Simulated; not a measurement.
# The vacancy V_K (site 1) in K2SO4 (Cmcm) at charge 0, part 2 of 2

One charge state (0) of a vacancy in K2SO4 (Cmcm), run in a cell of 56 host atoms with 1 K taken out.

Plane-wave PAW DFT, PBEsol; relaxation and single points of a defect supercell.

So far: Starting point; Relaxing the atoms, PBEsol.

## 3. Single point

Level of this step: plane-wave PAW DFT, PBEsol; single point of a neutral defect supercell on the structure relaxed with PBEsol.

Defect states can disperse in a cell of this size, so the energy is taken again at a 2×2×2 shifted mesh, on the relaxed structure. This run also reports how far each state near the gap is spread, and the spin density at the nuclei.

The sampling is now a 2×2×2 shifted mesh.

q0_M1.point/input.yaml reads:

```yaml
crystal:
  checkpoint: "../q0_M1.relax.run"
  host: checkpoint
basis:
  ecutwfc: 420
  xc_grid: 2
hamiltonian:
  xc: pbesol
kpoints:
  mp_grid: { grid: [2, 2, 2], shift: [0.5, 0.5, 0.5] }
magnetization:
  spin_polarized: true
  initial_magnetization: 1
  spin_locking: { lock_magnetization: hard }
scf:
  occupations: { method: fermi_dirac, width: 0.01 }
  max_iter: 100
output:
  forces: true
  eigenvalues: true
  charged_corrections:
    epsilon: [2.29, 2.31, 2.28]
    static_epsilon: [[24.79, 0.0, 0.03], [0.0, 5.68, 0.0], [0.03, 0.0, 6.17]]
    defect_position: [0.472891, 0.528589, 0.482983]
  eigenstates: { localisation: true }
  populations: true
  efg: {}
  band_densities: [{ bands: [v1, v1] }, { bands: [c1, c1] }]
  write_density: true
  write_potential: true
  volumetric_format: npy
checkpoint:
  read: "../q0_M1.relax.run"
  write: "../q0_M1.point.run"
  compress: false
  write_wavefunctions: false
  write_every: 100000
```

The run is started by

```
> dft run input.yaml --threads 4 --pin off --max-ram 7536MiB --backend cpu --events-out ev --progress --plain --runs-dir out
```

Numbers of over 12 decimals in the logs are rounded to 6 here.

Log:

```text
[...]
crystal.checkpoint: the structure is that of <dir>, a `relax` run, at its step 8: its result, under pbesol at a charge of 0 e; 55 atoms read, 0 with a starting moment; crystal.structure_sha256 for this input is
[...]
Crystal: 55 atoms, lattice volume = 918.986 Å³
Basis set: ecut = 420 eV, 17985 PW (Γ), exchange–correlation on 180×144×160 points (8 copies of the dense FFT grid, shifted against one another)
Bands: 243, of which v1, the nominal top of the filled ones, is band 188 counted from 1 (187 counted from 0)
Symmetry: 1 space group operations
[...]
k-points: 4 of 8 (time reversal used)
[...]
Stability of the state it starts from, as read at its close in the collinear treatment: not read negative (Ritz values of 1 − χ₀K, real part plus size of imaginary part, from 0.97 to 1.1, by its mixing steps under no symmetry); [...]
Starting moments: Σ|m| = 1 μB on 55 of 55 sites; this step starts from the density that it was given
[...]
iter 1 solved again at ethr=1.37e-5 eV; its pass at ethr=3.10e-3 eV (dr2=5.15e-2 eV) is discarded
SCF iter   1: F=—  HF=-47789.131880 eV  |F-HF|=—  |Δ(HF+E_count)|=         —  Δρ=2.21e-3 (↑5.81e-5 ↓2.21e-3)  dr2=5.18e-2  dr2_m=1.02e-2  M=1.000 μB ∫|m|=1.115 μB  β_m=0.30  ethr=1.37e-5  ⟨swp⟩=7.4  Hψ=13090  notcnv=0
[...]
spin=Collinear: Kerker preconditioning applied to the charge; magnetization (m = ρ↑ − ρ↓) channel mixes plain (no charge-response kernel on spin).
SCF iter   2: F=—  HF=-47789.129443 eV  |F-HF|=—  |Δ(HF+E_count)|=   2.44e-3  Δρ=1.03e-3 (↑2.83e-4 ↓1.03e-3)  dr2=9.39e-3  dr2_m=2.17e-3  M=1.000 μB ∫|m|=1.112 μB  β_m=0.30  ethr=1.37e-5  ⟨swp⟩=2.2  Hψ=2327  notcnv=0
[...]
SCF iter  25: F=-47789.128256 eV  HF=-47789.128256 eV  |F-HF|=3.78e-9  |Δ(HF+E_count)|=   1.09e-9  Δρ=4.41e-7 (↑1.25e-7 ↓4.41e-7)  dr2=5.42e-9  dr2_m=3.46e-10  M=1.000 μB ∫|m|=1.111 μB  ethr=2.98e-12  ⟨swp⟩=6.2  Hψ=8808  notcnv=0
SCF 1 converged in 25 iterations: F = -47789.128256 eV  dr2 = 5.42e-9
[...]
WARN: The input density's exchange-correlation potential varies sharply where the density is thin. Do not read a vacuum level from v_tot or v_xc, or from such a field of the output density. [...]
SCF converged after 25 iterations
[...]
Magnetization: 1.0000 μB (188.0000 up, 187.0000 down)
Absolute magnetization: 1.1114 μB (∫|ρ↑−ρ↓|, with the PAW one-centre terms)
[...]
Per-site moments (μB) at R_I (Å): [(-7.49610381748768e-5, 1.149432), (-7.925307232120246e-5, 1.112335), (-0.000138275, 1.113568), [... 52 left out ...]
Free energy (F): -47789.128256 eV
[...]
Internal energy: -47789.116285 eV  (E = F + TS)
E sigma→0 (E₀):  -47789.122271 eV
Entropy (-TS):   -0.011971 eV (-0.218 meV/atom)
Fermi energy:    2.768311 (↑ 5.433715, ↓ 2.768304) eV
[...]
--- Forces (eV/Å), atoms counted from 1 ---
  atom   1  K      0.00667787    -0.00328212    -0.00100572
  atom   2  K      0.00847181    -0.00239163    -0.00003126
  [... 2 atoms left out ...]
  atom   5  K     -0.00115501    -0.00234954     0.00262468
  [... 10 atoms left out ...]
  atom  16  S     -0.10289966    -0.15431767     0.01766430
  [... 7 atoms left out ...]
  atom  24  O      0.03544080     0.03902204    -0.00611762
  [... 4 atoms left out ...]
  atom  29  O     -0.01853003    -0.01276202     0.00699151
  [... 1 atom left out ...]
  atom  31  O      0.01021147    -0.02291696    -0.01223206
  [... 5 atoms left out ...]
  atom  37  O      0.01055458     0.04449707     0.00065901
  [... 3 atoms left out ...]
  atom  41  O     -0.01741901     0.01496565    -0.00403890
  [... 4 atoms left out ...]
  atom  46  O      0.00228574    -0.00803709     0.00315908
  [... 1 atom left out ...]
  atom  48  O     -0.03363212    -0.01466342    -0.00723792
  [... 6 atoms left out ...]
  atom  55  O      0.01080757     0.00178338     0.01580634
  max |Σ_I F_I| component: 1.47e-5 eV/Å
--- PAW observables at the nuclei: V_zz in 10²¹ V/m², potentials from the cell's mean, atoms counted from 1 ---
  [... 8 lines on atoms farther from the defect left out ...]
  atom   5  K  V_zz =    -0.897144   η = 0.4736   by run symmetry: allowed
            electrostatic potential = -2063.754429 V   contact ρ = 34664.816760 e/Å³   contact ρ_s (e/Å³): all electrons -0.004967, valence -0.004850
  [... 20 lines on atoms farther from the defect left out ...]
  atom  16  S  V_zz =    -0.610707   η = 0.4639   by run symmetry: allowed
[...]
atom  24  O  V_zz =   +11.998562   η = 0.0892   by run symmetry: allowed
[...]
atom  29  O  V_zz =   +12.093785   η = 0.1684   by run symmetry: allowed
[...]
atom  31  O  V_zz =   +12.281351   η = 0.0042   by run symmetry: allowed
[...]
atom  37  O  V_zz =   +12.413810   η = 0.0260   by run symmetry: allowed
[...]
atom  41  O  V_zz =   +12.091280   η = 0.0600   by run symmetry: allowed
[...]
atom  46  O  V_zz =   +12.237127   η = 0.1062   by run symmetry: allowed
[...]
atom  48  O  V_zz =   +12.088475   η = 0.1164   by run symmetry: allowed
[...]
atom  55  O  V_zz =   +11.893683   η = 0.0912   by run symmetry: allowed
[...]
--- Band table (eV; the first three rows and the last of 8) ---
[...]
[... further k-points left out ...]
--- Löwdin populations: 55 sites ---
  site symbol       q [e]    m [muB]
     0      K      8.1835    -0.0005
     1      K      8.1762    -0.0005
  [... 2 atoms left out ...]
     4      K      8.1717    -0.0005
  [... 10 atoms left out ...]
    15      S      3.5768    -0.0063
  [... 7 atoms left out ...]
    23      O      6.7949     0.0669
  [... 4 atoms left out ...]
    28      O      6.8016     0.0656
  [... 1 atom left out ...]
    30      O      6.8279     0.0076
  [... 5 atoms left out ...]
    36      O      6.8242     0.0235
  [... 3 atoms left out ...]
    40      O      6.8161     0.0373
  [... 4 atoms left out ...]
    45      O      6.8159     0.0405
  [... 1 atom left out ...]
    47      O      6.8136     0.0463
  [... 6 atoms left out ...]
    54      O      6.8117     0.0394
  spilling = 0.013817 (of n_electrons = 375.000000)
--- Band densities, each state counted as filled ---
  window                                       electrons  max residual (eV)  cut levels
  bands: [v1, v1]                    1.000000 + 1.000000             7.5e-8           0
  bands: [c1, c1]                    1.000000 + 1.000000             4.3e-4           0
```

The job ended after 3.9 min (4 threads of Arm Neoverse V2, shared host; peak memory 4.6 GiB; 15 min of CPU time).

Under PBEsol at a 2×2×2 shifted mesh the largest force component on this structure is 0.15 eV/Å, so it isn't at rest in these settings.

From eigenstates.tsv, first k-point; energies on the run's zero. The participation number counts the atoms that a state is spread over, of 55; bands count from 0.

```tsv
spin	band	energy (eV)	occupation	participation	largest share on	share
down	181	2.652	1.00	18.2	O44	0.13
down	182	2.659	1.00	19.6	O24	0.11
down	183	2.668	1.00	20.9	O24	0.10
down	184	2.698	1.00	13.1	O49	0.16
down	185	2.726	0.99	17.6	O24	0.12
down	186	2.739	0.95	24.1	O29	0.08
down	187	2.798	0.05	23.7	O34	0.07
down	188	8.176	0.00	49.7	K5	0.03
down	189	9.506	0.00	35.5	K5	0.07
down	190	9.608	0.00	37.1	K4	0.07
down	191	9.875	0.00	44.9	K2	0.05
up	182	2.600	1.00	28.4	O43	0.06
up	183	2.614	1.00	18.5	O28	0.12
up	184	2.632	1.00	23.7	O37	0.09
up	185	2.639	1.00	18.6	O28	0.11
up	186	2.658	1.00	13.9	O49	0.15
up	187	2.689	1.00	22.1	O49	0.10
up	188	8.167	0.00	49.8	K5	0.03
up	189	9.497	0.00	35.5	K5	0.07
up	190	9.598	0.00	37.2	K4	0.07
up	191	9.865	0.00	45.0	K2	0.05
up	192	10.150	0.00	47.1	K7	0.04
```

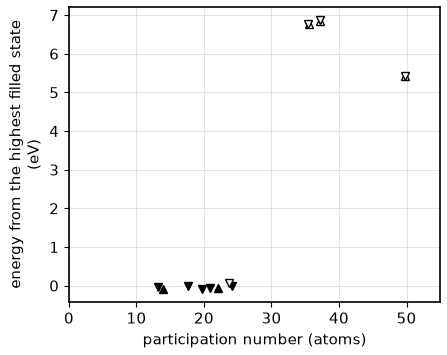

States next to the filling edge at the first k-point: energy against spread. Filled marks are occupied, open marks empty; triangles up and down are the spins.

Valence electrons by atom (Löwdin), nearest atoms first, with the excess over far atoms of the same element, which can also hold differences between inequivalent host sites (the log counts sites from 0):

```tsv
atom	distance from the centre (Å)	electrons	excess
O24	2.77	6.795	-0.034
O31	2.87	6.828	-0.001
O55	2.90	6.812	-0.018
O41	3.00	6.816	-0.013
O48	3.05	6.814	-0.016
O37	3.08	6.824	-0.005
O46	3.10	6.816	-0.013
O29	3.10	6.802	-0.028
```

The largest moments in the atoms' spheres: O34 0.05, O24 0.05, O29 0.05, O27 0.04, O30 0.04, O39 0.04 μB.

Isotropic hyperfine couplings from the contact spin densities (Fermi contact term with core polarisation, no dipolar part), the largest:

```tsv
atom	isotope	distance from the centre (Å)	contact spin density (e/Å³)	A (MHz)
S16	33S	3.46	-0.0600	-3.1
S23	33S	4.33	-0.0570	-2.9
S21	33S	3.67	-0.0556	-2.8
S22	33S	3.90	-0.0524	-2.7
S19	33S	6.70	-0.0496	-2.5
S18	33S	4.33	-0.0430	-2.2
S17	33S	4.30	-0.0428	-2.2
O34	17O	5.23	0.0200	-1.8
S20	33S	6.50	-0.0297	-1.5
O29	17O	3.10	0.0158	-1.4
```

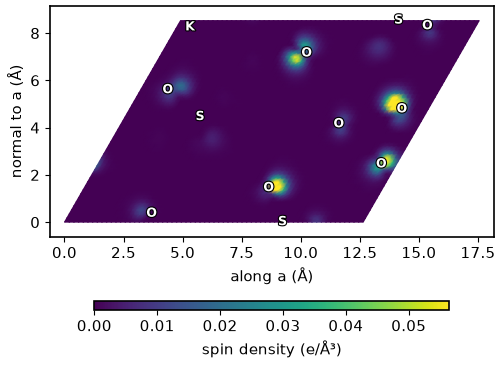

Spin density in the ab plane at fractional z = 0.483, through the centre, with atoms of K and S and O within 0.45 Å of it.

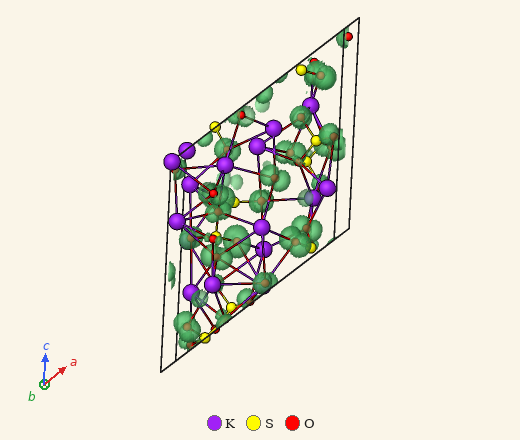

Surface of spin density = 0.0074 e/Å³, which holds about 70 % of the integral of its size. Bonds to atoms that aren't drawn are left out.

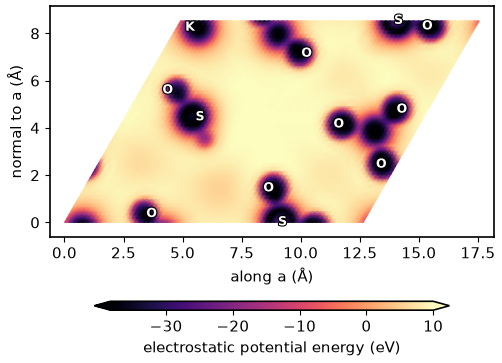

Electrostatic potential energy in the ab plane at fractional z = 0.483, through the centre, with atoms of K and S and O within 0.45 Å of it. With pseudopotentials it is smooth inside the atoms' cores, unlike the true potential.

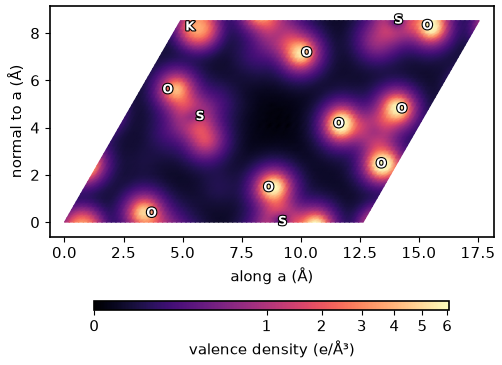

Valence density in the ab plane at fractional z = 0.483, through the centre, with atoms of K and S and O within 0.45 Å of it. It is the smooth field of the valence electrons, not physical close to the nuclei. The colour scale is stretched toward low values.

## 4. What came out

| Property | Result |
| --- | --- |
| charge | 0 |
| total moment | 1.00 μB, locked in the input |
| energy gained in the first finished relaxation of this state as set up | 1.91 eV, from the randomly displaced start |
| largest displacement from the ideal sites | 0.33 Å |
| atoms nearest to the centre | O 2.77, O 2.87, O 2.90, O 3.00, O 3.05, O 3.08, O 3.10, O 3.10 Å |
| states at the filling edge | filled in part |
| largest moment in an atom's sphere | 0.05 μB on O34 |

What this shows: At charge 0 the cell relaxes by 1.91 eV from its start (a figure that depends in part on that start) in its first finished relaxation; after the last one (PBEsol) atoms stand up to 0.33 Å from the ideal sites. The energy fell by 1.907 eV from the randomly displaced start; against the sites as typed, K5 ends farthest off, by 0.33 Å, once the mean shift is taken out. Under PBEsol at a 2×2×2 shifted mesh, some levels at the filling edge are filled in part, under a smearing of 0.01 eV. Under PBEsol the spin or a carrier reads as spread out; as far as it is, those hyperfine couplings shrink as the cell grows and aren't those of a centre alone. Keep in mind: PBEsol makes the gap too small and tends to spread out bound carriers; force components of up to 0.15 eV/Å remain in a run at the final settings.

[Logs are printed without paths, hosts, clocks, repeated set-up lines and the standing remarks that a program may print on its own settings, such as how far it seeks lower states.]

[Hosts, paths, dates, database ids (printed as entryN), source tags and the programs' standing remarks are cut or masked in the printed files.]

[A defect's name tells the site on which it was built; relaxed atoms can leave that site.]

[For some hosts the program warned that the k-mesh of the response run may be too coarse for force constants and the static dielectric constant; such warnings are not shown here.]
